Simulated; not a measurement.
# La₂Fe₂S₂O₃: spin-wave dispersion

La₂Fe₂S₂O₃ (space group I4/mmm, No. 139), a = 4.048 Å and c = 18.184 Å. Magnons computed with PBE with a Hubbard term (U − J = 4.5 eV on Fe, a chosen value on which the result depends), from exchange couplings between the atomic moments.

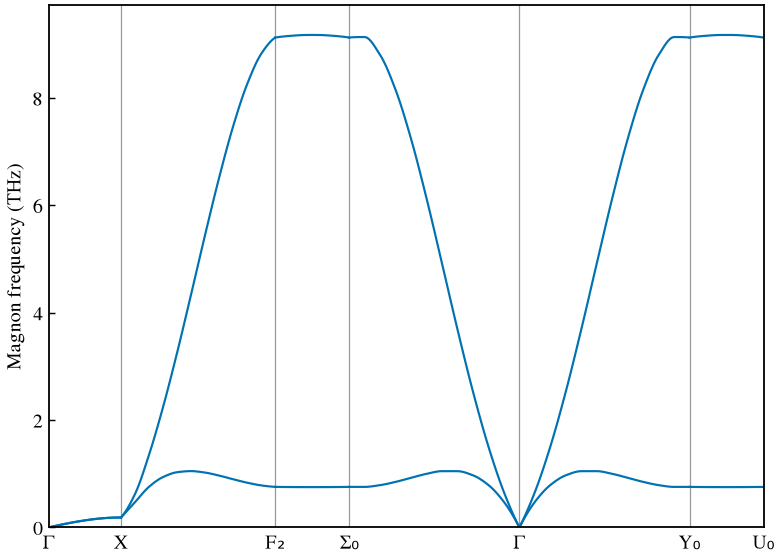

The order computed is antiferromagnetic, with moments of 3.30 μB on Fe. It is the lowest of the few orders that were tried for this material, which needn't be the order found in nature. Two branches, one for each magnetic atom of the cell, reach up to 9.18 THz, between F₂ and Σ₀, about 45 % of the way from F₂. From Γ towards X the energy starts out roughly in proportion to the wavevector, as it should in an antiferromagnet. Spin–orbit coupling, which would open a small gap at Γ, is left out.

Cost of the run (SCF, exchange couplings and bands, from a saved state, PBE+U, spin-polarised, La2Fe2S2O3, 9 atoms, k-mesh 8×8×8, cutoff 420 eV): 80 min of wall time on 4 threads of Arm Neoverse V2, shared host. The earlier runs whose files it reads are not counted.
